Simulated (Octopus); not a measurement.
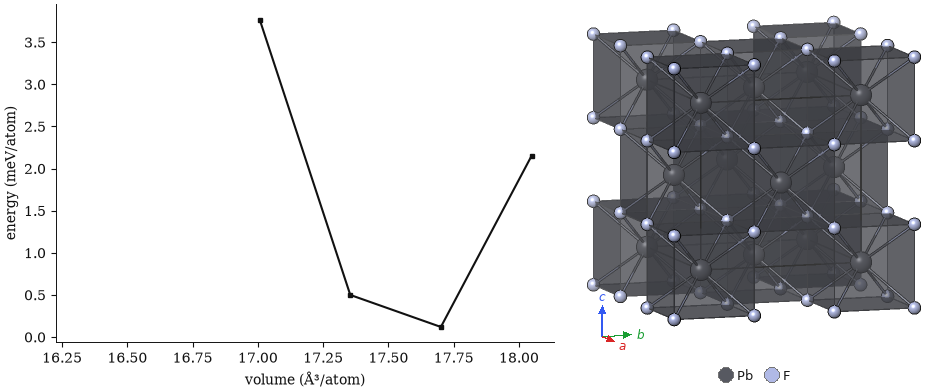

The plot gives the computed energy against volume for PbF₂, space group Fm-3m (No. 225). The conventional cell is drawn beside the plot.

Cell as given: a = 4.191 Å, b = 4.191 Å, c = 4.191 Å, α = 60.00°, β = 60.00°, γ = 60.00°; 3 atoms.

Calculation (Octopus 16.4): DFT on a real-space grid with pseudopotentials, no spin polarisation; energies at scaled volumes of the given cell, shape and fractions fixed, counted from the fit's minimum, third-order Birch-Murnaghan fit. Level: PBE.

k mesh 8×8×8; occupations Fermi–Dirac; smearing width 0.05 eV; potentials pseudodojo_pbe; program settings grid points 32,32,32.

The points at volume 16.31 Å³/atom and 16.66 Å³/atom are left out of the plot. What values does the calculation give there?

```tsv
volume (Å³/atom)	energy (meV/atom)
16.31	18.78
16.66	9.48
```

Keep in mind: spin-orbit coupling left out, heavy elements.

Time and hardware: 7 timed runs behind this (PBE equation of state; inputs of 3 atoms) took 8 to 49 min of wall time each (median 8.2 min), on one thread of Arm Neoverse V2. The hosts were shared, so the times are rough.
